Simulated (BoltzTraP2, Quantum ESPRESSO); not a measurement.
**Strain and the band edges of K2Te**

What does a small strain do to the gap and valleys of K2Te? The cell was relaxed beforehand at this level; its volume lies 9.9 % under that of the starting entry.

Method: DFT LDA, scalar-relativistic, plane waves, GBRV ultrasoft pseudopotentials, in Quantum ESPRESSO 7.5.

The database entry behind the starting cell differs from later determinations by our own check (0.1 to 0.3 % short, probably kX units), so it need not match the best structure at ambient conditions.

### Step 1. The structure

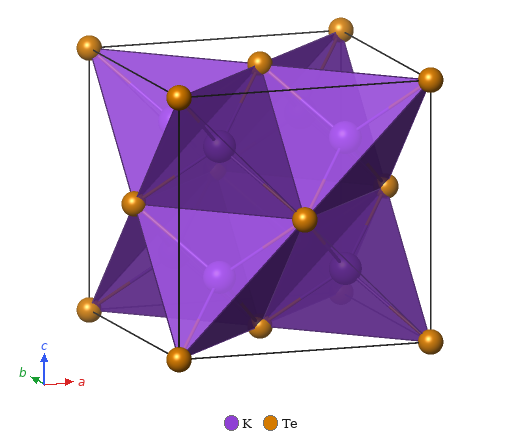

The starting structure, seen slightly off an axis (potassium purple, tellurium orange). This picture shows the conventional cell, with its axes. Some periodic images of atoms are drawn too.

### Step 2. Ground state

The self-consistent density of the unstrained cell, on which its band runs build.

File scf.in:

```
&control
   calculation = 'scf'
   prefix = 'x'
   outdir = './tmp'
   pseudo_dir = './pseudo'
   tprnfor = .true.
   tstress = .true.
/
&system
   ibrav = 0
   nat = 3
   ntyp = 2
   ecutwfc = 40.0
   ecutrho = 240.0
   occupations = 'fixed'
   nbnd = 14
/
&electrons
   conv_thr = 1.0d-12
   mixing_beta = 0.7
   electron_maxstep = 100
/
ATOMIC_SPECIES
 K      39.0983  K.upf
 Te    127.6000  Te.upf
CELL_PARAMETERS angstrom
     0.000000000    3.936722228    3.936722228
     3.936722228    0.000000000    3.936722228
     3.936722228    3.936722228    0.000000000
ATOMIC_POSITIONS crystal
 K      0.250000000   0.250000000   0.250000000
 K      0.750000000   0.750000000   0.750000000
 Te     0.000000000   0.000000000   0.000000000
K_POINTS automatic
 6 6 6 0 0 0
```

Command:

```
OMP_NUM_THREADS=1 mpirun -n 4 pw.x -nk 4 -in scf.in > scf.out
```

What it wrote:

```text
Program PWSCF v.7.5

     This program is part of the open-source Quantum ESPRESSO suite
     for quantum simulation of materials; please cite
         "P. Giannozzi et al., J. Phys.:Condens. Matter 21 395502 (2009);
         "P. Giannozzi et al., J. Phys.:Condens. Matter 29 465901 (2017);
         "P. Giannozzi et al., J. Chem. Phys. 152 154105 (2020);
     in publications or presentations arising from this work. More details at

     Message from routine setup:
[...]
Total force =     0.000000     Total SCF correction =     0.000000

     Computing stress (Cartesian axis) and pressure

          total   stress  (Ry/bohr**3)                   (kbar)     P=       -3.31
[...]
-0.00000000  -0.00002251  -0.00000000           -0.00       -3.31       -0.00
  -0.00000000  -0.00000000  -0.00002251           -0.00       -0.00       -3.31

     Writing all to output data dir ./tmp/x.save/ :
     XML data file, charge density, pseudopotentials, collected wavefunctions

   JOB DONE.
[key lines of the parts left out:]
!    total energy              =    -140.69374866 Ry
convergence has been achieved in  26 iterations
```

Elapsed: 15 s, on 4 MPI ranks of Arm Neoverse V2, shared host; peak memory 0.13 GiB.

This step gave:

```
free energy                  : -1914.2360 eV
energy per atom              : -638.0787 eV
volume per atom              : 40.67 Å³
pressure                     : -0.331 GPa
gap on the ground-state mesh : 2.187 eV
```

At this level the gap is 2.19 eV on the k-mesh of the self-consistent run, which can miss the band edges.

### Step 3. Curvature at the band edges

Central differences along 13 directions give the curvature at each extremum. Two step lengths are used, which the caption names.

File bands.in:

```
&control
  verbosity = 'high'
   calculation = 'bands'
   prefix = 'x'
   outdir = './tmp'
   pseudo_dir = './pseudo'
/
&system
  nbnd = 21
   ibrav = 0
   nat = 3
   ntyp = 2
   ecutwfc = 40.0
   ecutrho = 240.0
   occupations = 'fixed'
/
&electrons
  diago_full_acc = .true.
  diago_thr_init = 1.0d-9
   conv_thr = 1.0d-12
   mixing_beta = 0.7
   electron_maxstep = 100
/
ATOMIC_SPECIES
 K      39.0983  K.upf
 Te    127.6000  Te.upf
CELL_PARAMETERS angstrom
     0.000000000    3.936722228    3.936722228
     3.936722228    0.000000000    3.936722228
     3.936722228    3.936722228    0.000000000
ATOMIC_POSITIONS crystal
 K      0.250000000   0.250000000   0.250000000
 K      0.750000000   0.750000000   0.750000000
 Te     0.000000000   0.000000000   0.000000000
K_POINTS crystal
 159
   0.000000000  0.000000000  0.000000000 1
   0.000000000  0.005012390  0.005012390 1
   0.005012390  0.000000000  0.005012390 1
   0.005012390  0.005012390  0.000000000 1
   0.003544295  0.003544295  0.007088591 1
  -0.003544295  0.003544295  0.000000000 1
   0.003544295  0.007088591  0.003544295 1
  -0.003544295  0.000000000  0.003544295 1
      [... 151 more points cut here ...]
```

Command:

```
OMP_NUM_THREADS=1 mpirun -n 4 pw.x -nk 4 -in bands.in > bands.out
```

What it wrote:

```text
[banner, memory and clock lines left out]
Program PWSCF v.7.5

     Atomic positions and unit cell read from directory:
     ./tmp/x.save/

     Message from routine setup:
     using ibrav=0 with symmetry is DISCOURAGED, use correct ibrav instead

     G-vector sticks info

     bravais-lattice index     =            0
     lattice parameter (alat)  =      10.5208  a.u.
     unit-cell volume          =     823.4380 (a.u.)^3
     number of atoms/cell      =            3
     number of atomic types    =            2
     number of electrons       =        24.00
[...]
9.0214   9.0214   9.4648   9.4652   9.4652

          k =-0.0000 0.0071 0.0000 (  3527 PWs)   bands (ev):

[...]
9.0214   9.0214   9.4648   9.4652   9.4652

          k = 0.0000-0.0000 0.0071 (  3527 PWs)   bands (ev):

[...]
9.0214   9.0214   9.4648   9.4652   9.4652

     [... levels at further points cut ...]
          k = 0.0409-0.5571 0.4753 (  3518 PWs)   bands (ev):

   -26.7364 -26.7317 -10.6393 -10.5608 -10.5230 -10.4007 -10.3660 -10.3350
    -6.2012   1.5903   1.9115   2.2526   5.5768   6.9585   7.9125   8.0300
     8.4307   8.8658   9.8019   9.8983  10.6268

     XML data file, pseudopotentials, collected wavefunctions
```

The job ended after 76 s (4 MPI ranks; peak memory 0.09 GiB).

This step gave:

```yaml
gap: 2.186 eV
least_direct_gap_at_the_extrema: 2.303 eV
```

Principal masses from central differences at 0.008 and 0.03 1/Å; none where several bands meet, where no mass tensor could be fitted or where the gap at the point is too small for a parabola; 0.04 and 0.08 1/Å away from Γ, where the plane-wave count jumps with k. Band extrema:

| band | point | k1 | k2 | k3 | valleys in the zone | degeneracy | E - E_VBM (eV) | direct gap there (eV) | m1 (m_e) | m2 (m_e) | m3 (m_e) | DOS mass of one valley (m_e) | conductivity mass (m_e) | non-parabolicity (1/eV) |
| --- | --- | --- | --- | --- | --- | --- | --- | --- | --- | --- | --- | --- | --- | --- |
| conduction | Γ | 0 | 0 | 0 | 1 | 1 | 2.186 | 2.303 | 0.279 | 0.279 | 0.279 | 0.279 | 0.279 | - |
| conduction | X | 0 | -0.5 | -0.5 | 3 | 1 | 2.959 | 2.963 | 0.643 | 0.937 | 0.937 | 0.827 | 0.813 | - |
| valence | Γ-K 0.97 | 0 | 0.365 | -0.365 | 12 | 1 | 0 | 3.307 | 2.84 | 15.6 | 22.6 | 9.98 | 6.51 | - |

The refined gap is 2.186 eV, within a few meV of the value on the ground-state mesh. Spin–orbit coupling is left out, and with these heavy atoms it can move the edges and change the masses.

### Step 4. Ground state of the strained cell: uniform, +1 %

Uniform scaling of the cell gives the volume potentials and the stiffness against it.

The cell differs from the one that the last finished run ended in (a 5.567 → 5.623 Å, b 5.567 → 5.623 Å, c 5.567 → 5.623 Å).

Edit scf.in of step 2 so:

```diff
@@ -18,3 +18,3 @@
 &electrons
-   conv_thr = 1.0d-12
+   conv_thr = 1.0d-10
    mixing_beta = 0.7
@@ -26,5 +26,5 @@
 CELL_PARAMETERS angstrom
-     0.000000000    3.936722228    3.936722228
-     3.936722228    0.000000000    3.936722228
-     3.936722228    3.936722228    0.000000000
+     0.000000000    3.976089450    3.976089450
+     3.976089450    0.000000000    3.976089450
+     3.976089450    3.976089450    0.000000000
 ATOMIC_POSITIONS crystal
@@ -34,2 +34,2 @@
 K_POINTS automatic
- 6 6 6 0 0 0
+ 4 4 4 0 0 0
```

Command:

```
OMP_NUM_THREADS=1 mpirun -n 4 pw.x -nk 4 -in scf.in > scf.out
```

What it wrote:

```text
[banner, memory and clock lines left out]
Program PWSCF v.7.5

     Message from routine setup:
     using ibrav=0 with symmetry is DISCOURAGED, use correct ibrav instead

     G-vector sticks info

     bravais-lattice index     =            0
     lattice parameter (alat)  =      10.6260  a.u.
     unit-cell volume          =     848.3890 (a.u.)^3
     number of atoms/cell      =            3
     number of atomic types    =            2
     number of electrons       =        24.00
[...]
atom    3 type  2   force =     0.00000000    0.00000000    0.00000000

     Total force =     0.000000     Total SCF correction =     0.000000

     Computing stress (Cartesian axis) and pressure

          total   stress  (Ry/bohr**3)                   (kbar)     P=       -8.16
[...]
0.00000000  -0.00005545   0.00000000            0.00       -8.16        0.00
   0.00000000   0.00000000  -0.00005545            0.00        0.00       -8.16

     XML data file, charge density, pseudopotentials, collected wavefunctions
[key lines of the parts left out:]
!    total energy              =    -140.69393598 Ry
convergence has been achieved in  14 iterations
```

Run time: 6.9 s. Hardware: 4 MPI ranks; peak memory 0.21 GiB; 27 s of CPU time.

The run ends at a pressure of -0.82 GPa.

### Step 5. Strained cell: uniform, +1 %

The levels at the band extrema in this cell.

File bands.in:

```
&control
  verbosity = 'high'
   calculation = 'bands'
   prefix = 'x'
   outdir = './tmp'
   pseudo_dir = './pseudo'
/
&system
  nbnd = 18
   ibrav = 0
   nat = 3
   ntyp = 2
   ecutwfc = 40.0
   ecutrho = 240.0
   occupations = 'fixed'
/
&electrons
  diago_full_acc = .true.
  diago_thr_init = 1.0d-9
   conv_thr = 1.0d-10
   mixing_beta = 0.7
   electron_maxstep = 100
/
ATOMIC_SPECIES
 K      39.0983  K.upf
 Te    127.6000  Te.upf
CELL_PARAMETERS angstrom
     0.000000000    3.976089450    3.976089450
     3.976089450    0.000000000    3.976089450
     3.976089450    3.976089450    0.000000000
ATOMIC_POSITIONS crystal
 K      0.250000000   0.250000000   0.250000000
 K      0.750000000   0.750000000   0.750000000
 Te     0.000000000   0.000000000   0.000000000
K_POINTS crystal
 7
   0.000000000  0.000000000  0.000000000 1
   0.000000000 -0.365011137  0.365011137 1
  -0.365011137  0.000000000  0.365011137 1
  -0.365011137  0.365011137  0.000000000 1
  -0.365011137  0.269977726 -0.365011137 1
  -0.365011137 -0.365011137  0.269977726 1
   0.269977726 -0.365011137 -0.365011137 1
```

Command:

```
OMP_NUM_THREADS=1 mpirun -n 4 pw.x -nk 4 -in bands.in > bands.out
```

What it wrote:

```text
[banner, memory and clock lines left out]
Program PWSCF v.7.5

     Atomic positions and unit cell read from directory:
     ./tmp/x.save/

     Message from routine setup:
     using ibrav=0 with symmetry is DISCOURAGED, use correct ibrav instead

     G-vector sticks info

     bravais-lattice index     =            0
     lattice parameter (alat)  =      10.6260  a.u.
     unit-cell volume          =     848.3890 (a.u.)^3
     number of atoms/cell      =            3
     number of atomic types    =            2
     number of electrons       =        24.00
[...]
-26.9765 -26.9723 -10.8539 -10.7736 -10.7633 -10.6250 -10.6185 -10.5780
[...]
8.0509   8.5505

          k = 0.5162-0.0000-0.5162 (  3618 PWs)   bands (ev):

[...]
8.0509   8.5505

          k = 0.5162-0.5162 0.0000 (  3618 PWs)   bands (ev):

[...]
8.0509   8.5505

     [... levels at further points cut ...]
          k =-0.7071 0.1909 0.1909 (  3618 PWs)   bands (ev):

   -26.9765 -26.9723 -10.8539 -10.7736 -10.7633 -10.6250 -10.6185 -10.5780
    -6.3870   1.4200   1.7338   2.0707   5.3842   6.6745   7.7922   7.8546
     8.0509   8.5505

     XML data file, pseudopotentials, collected wavefunctions
```

It took 3.7 s on 4 MPI ranks; peak memory 0.21 GiB.

From the highest filled level of the list; bands 1 to 12 are filled. Levels at the listed points:

| k1 | k2 | k3 | band 10 (eV) | band 11 (eV) | band 12 (eV) | band 13 (eV) | band 14 (eV) | band 15 (eV) |
| --- | --- | --- | --- | --- | --- | --- | --- | --- |
| 0 | 0 | 0 | -0.0962 | -0.0962 | -0.0962 | 2.122 | 4.847 | 4.847 |
| 0 | -0.365 | 0.365 | -0.6507 | -0.3368 | 0 | 3.313 | 4.604 | 5.721 |
| -0.365 | 0 | 0.365 | -0.6507 | -0.3368 | 0 | 3.313 | 4.604 | 5.721 |
| -0.365 | 0.365 | 0 | -0.6507 | -0.3368 | 0 | 3.313 | 4.604 | 5.721 |
| -0.365 | 0.27 | -0.365 | -0.6507 | -0.3368 | 0 | 3.313 | 4.604 | 5.721 |
| -0.365 | -0.365 | 0.27 | -0.6507 | -0.3368 | 0 | 3.313 | 4.604 | 5.721 |
| 0.27 | -0.365 | -0.365 | -0.6507 | -0.3368 | 0 | 3.313 | 4.604 | 5.721 |

### Step 6. Ground state of the strained cell: uniform, -1 %

The same strain reversed: the difference of the two runs gives the linear term.

The cell differs from the one that the last finished run ended in (a 5.623 → 5.512 Å, b 5.623 → 5.512 Å, c 5.623 → 5.512 Å).

Edit scf.in of step 4 so:

```diff
@@ -26,5 +26,5 @@
 CELL_PARAMETERS angstrom
-     0.000000000    3.976089450    3.976089450
-     3.976089450    0.000000000    3.976089450
-     3.976089450    3.976089450    0.000000000
+     0.000000000    3.897355006    3.897355006
+     3.897355006    0.000000000    3.897355006
+     3.897355006    3.897355006    0.000000000
 ATOMIC_POSITIONS crystal
```

Command:

```
OMP_NUM_THREADS=1 mpirun -n 4 pw.x -nk 4 -in scf.in > scf.out
```

What it wrote:

```text
[banner, memory and clock lines left out]
Program PWSCF v.7.5

     Message from routine setup:
     using ibrav=0 with symmetry is DISCOURAGED, use correct ibrav instead

     G-vector sticks info

     bravais-lattice index     =            0
     lattice parameter (alat)  =      10.4156  a.u.
     unit-cell volume          =     798.9811 (a.u.)^3
     number of atoms/cell      =            3
     number of atomic types    =            2
     number of electrons       =        24.00
[...]
atom    3 type  2   force =     0.00000000    0.00000000    0.00000000

     Total force =     0.000000     Total SCF correction =     0.000000

     Computing stress (Cartesian axis) and pressure

          total   stress  (Ry/bohr**3)                   (kbar)     P=        2.44
[...]
0.00000000   0.00001658   0.00000000            0.00        2.44        0.00
   0.00000000   0.00000000   0.00001658            0.00        0.00        2.44

     XML data file, charge density, pseudopotentials, collected wavefunctions
[key lines of the parts left out:]
!    total energy              =    -140.69264993 Ry
convergence has been achieved in  24 iterations
```

Run time: 9 s. Hardware: 4 MPI ranks; peak memory 0.21 GiB.

The run ends at a pressure of 0.24 GPa.

### Step 7. Strained cell: uniform, -1 %

Edit bands.in of step 5 so:

```diff
@@ -27,5 +27,5 @@
 CELL_PARAMETERS angstrom
-     0.000000000    3.976089450    3.976089450
-     3.976089450    0.000000000    3.976089450
-     3.976089450    3.976089450    0.000000000
+     0.000000000    3.897355006    3.897355006
+     3.897355006    0.000000000    3.897355006
+     3.897355006    3.897355006    0.000000000
 ATOMIC_POSITIONS crystal
```

Command:

```
OMP_NUM_THREADS=1 mpirun -n 4 pw.x -nk 4 -in bands.in > bands.out
```

What it wrote:

```text
[banner, memory and clock lines left out]
Program PWSCF v.7.5

     Atomic positions and unit cell read from directory:
     ./tmp/x.save/

     Message from routine setup:
     using ibrav=0 with symmetry is DISCOURAGED, use correct ibrav instead

     G-vector sticks info

     bravais-lattice index     =            0
     lattice parameter (alat)  =      10.4156  a.u.
     unit-cell volume          =     798.9811 (a.u.)^3
     number of atoms/cell      =            3
     number of atomic types    =            2
     number of electrons       =        24.00
[...]
-26.4893 -26.4838 -10.4240 -10.3191 -10.3065 -10.1382 -10.1304 -10.0802
[...]
8.5022   9.1550

          k = 0.5162-0.0000-0.5162 (  3408 PWs)   bands (ev):

[...]
8.5022   9.1550

          k = 0.5162-0.5162 0.0000 (  3408 PWs)   bands (ev):

[...]
8.5022   9.1550

     [... levels at further points cut ...]
          k =-0.7071 0.1909 0.1909 (  3408 PWs)   bands (ev):

   -26.4893 -26.4838 -10.4240 -10.3191 -10.3065 -10.1382 -10.1304 -10.0802
    -6.0008   1.7576   2.1060   2.4584   5.7539   7.1750   8.2593   8.4324
     8.5022   9.1550

     XML data file, pseudopotentials, collected wavefunctions
```

Run time: 3.6 s. Hardware: 4 MPI ranks; peak memory 0.21 GiB.

From the highest filled level of the list; bands 1 to 12 are filled. Levels at the listed points:

| k1 | k2 | k3 | band 10 (eV) | band 11 (eV) | band 12 (eV) | band 13 (eV) | band 14 (eV) | band 15 (eV) |
| --- | --- | --- | --- | --- | --- | --- | --- | --- |
| 0 | 0 | 0 | -0.1417 | -0.1417 | -0.1417 | 2.25 | 4.835 | 4.835 |
| 0 | -0.365 | 0.365 | -0.7008 | -0.3524 | 0 | 3.296 | 4.717 | 5.801 |
| -0.365 | 0 | 0.365 | -0.7008 | -0.3524 | 0 | 3.296 | 4.717 | 5.801 |
| -0.365 | 0.365 | 0 | -0.7008 | -0.3524 | 0 | 3.296 | 4.717 | 5.801 |
| -0.365 | 0.27 | -0.365 | -0.7008 | -0.3524 | 0 | 3.296 | 4.717 | 5.801 |
| -0.365 | -0.365 | 0.27 | -0.7008 | -0.3524 | 0 | 3.296 | 4.717 | 5.801 |
| 0.27 | -0.365 | -0.365 | -0.7008 | -0.3524 | 0 | 3.296 | 4.717 | 5.801 |

### Step 8. Ground state of the strained cell: along z, +1 %

A stretch along z lowers the symmetry: it can split degenerate edges and shift valleys on the z axis against those on x and y.

The cell differs from the one that the last finished run ended in (a 5.512 → 5.595 Å, b 5.512 → 5.595 Å, c 5.512 → 5.567 Å, γ 60.0 → 59.7°).

Edit scf.in of step 6 so:

```diff
@@ -26,5 +26,5 @@
 CELL_PARAMETERS angstrom
-     0.000000000    3.897355006    3.897355006
-     3.897355006    0.000000000    3.897355006
-     3.897355006    3.897355006    0.000000000
+     0.000000000    3.936722228    3.976089450
+     3.936722228    0.000000000    3.976089450
+     3.936722228    3.936722228    0.000000000
 ATOMIC_POSITIONS crystal
```

Command:

```
OMP_NUM_THREADS=1 mpirun -n 4 pw.x -nk 4 -in scf.in > scf.out
```

What it wrote:

```text
[banner, memory and clock lines left out]
Program PWSCF v.7.5

     Message from routine setup:
     using ibrav=0 with symmetry is DISCOURAGED, use correct ibrav instead

     G-vector sticks info

     bravais-lattice index     =            0
     lattice parameter (alat)  =      10.5735  a.u.
     unit-cell volume          =     831.6724 (a.u.)^3
     number of atoms/cell      =            3
     number of atomic types    =            2
     number of electrons       =        24.00
[...]
atom    3 type  2   force =    -0.00000000    0.00000000    0.00000000

     Total force =     0.000000     Total SCF correction =     0.000000

     Computing stress (Cartesian axis) and pressure

          total   stress  (Ry/bohr**3)                   (kbar)     P=       -5.01
[...]
-0.00000000  -0.00003061   0.00000000           -0.00       -4.50        0.00
   0.00000000   0.00000000  -0.00004089            0.00        0.00       -6.02

     XML data file, charge density, pseudopotentials, collected wavefunctions
[key lines of the parts left out:]
!    total energy              =    -140.69383921 Ry
convergence has been achieved in  16 iterations
```

Run time: 11 s. Hardware: 4 MPI ranks; peak memory 0.21 GiB.

The run ends at a pressure of -0.50 GPa.

### Step 9. Strained cell: along z, +1 %

Edit bands.in of step 7 so:

```diff
@@ -27,5 +27,5 @@
 CELL_PARAMETERS angstrom
-     0.000000000    3.897355006    3.897355006
-     3.897355006    0.000000000    3.897355006
-     3.897355006    3.897355006    0.000000000
+     0.000000000    3.936722228    3.976089450
+     3.936722228    0.000000000    3.976089450
+     3.936722228    3.936722228    0.000000000
 ATOMIC_POSITIONS crystal
```

Command:

```
OMP_NUM_THREADS=1 mpirun -n 4 pw.x -nk 4 -in bands.in > bands.out
```

What it wrote:

```text
[banner, memory and clock lines left out]
Program PWSCF v.7.5

     Atomic positions and unit cell read from directory:
     ./tmp/x.save/

     Message from routine setup:
     using ibrav=0 with symmetry is DISCOURAGED, use correct ibrav instead

     G-vector sticks info

     bravais-lattice index     =            0
     lattice parameter (alat)  =      10.5735  a.u.
     unit-cell volume          =     831.6724 (a.u.)^3
     number of atoms/cell      =            3
     number of atomic types    =            2
     number of electrons       =        24.00
[...]
-26.8170 -26.8134 -10.7164 -10.6267 -10.6098 -10.4655 -10.4588 -10.4149
[...]
8.2060   8.7424

          k = 0.5188-0.0000-0.5137 (  3541 PWs)   bands (ev):

[...]
8.2060   8.7424

          k = 0.5188-0.5188 0.0000 (  3546 PWs)   bands (ev):

[...]
8.1874   8.7641

     [... levels at further points cut ...]
          k =-0.7107 0.1919 0.1900 (  3541 PWs)   bands (ev):

   -26.8170 -26.8134 -10.7164 -10.6267 -10.6098 -10.4655 -10.4588 -10.4149
    -6.2628   1.5340   1.8515   2.1900   5.5046   6.8256   7.9320   8.0648
     8.2060   8.7424

     XML data file, pseudopotentials, collected wavefunctions
```

Wall time 3.6 s (4 MPI ranks); peak memory 0.21 GiB; 14 s of CPU time.

From the highest filled level of the list; bands 1 to 12 are filled. Levels at the listed points:

| k1 | k2 | k3 | band 10 (eV) | band 11 (eV) | band 12 (eV) | band 13 (eV) | band 14 (eV) | band 15 (eV) |
| --- | --- | --- | --- | --- | --- | --- | --- | --- |
| 0 | 0 | 0 | -0.1298 | -0.1176 | -0.1176 | 2.152 | 4.811 | 4.854 |
| 0 | -0.365 | 0.365 | -0.6733 | -0.3558 | -0.0173 | 3.297 | 4.618 | 5.725 |
| -0.365 | 0 | 0.365 | -0.6733 | -0.3558 | -0.0173 | 3.297 | 4.618 | 5.725 |
| -0.365 | 0.365 | 0 | -0.6886 | -0.3494 | 0 | 3.298 | 4.655 | 5.763 |
| -0.365 | 0.27 | -0.365 | -0.6733 | -0.3558 | -0.0173 | 3.297 | 4.618 | 5.725 |
| -0.365 | -0.365 | 0.27 | -0.6886 | -0.3494 | 0 | 3.298 | 4.655 | 5.763 |
| 0.27 | -0.365 | -0.365 | -0.6733 | -0.3558 | -0.0173 | 3.297 | 4.618 | 5.725 |

[end of part 1 of 2]

[Launcher and loader lines and one remark on files are left out of these logs.]

[Logs are printed without paths, hosts, clocks, repeated set-up lines and the standing remarks that a program may print on its own settings, such as how far it seeks lower states.]

[Hosts, paths, dates, database ids (printed as entryN), source tags and the programs' standing remarks are cut or masked in the printed files.]
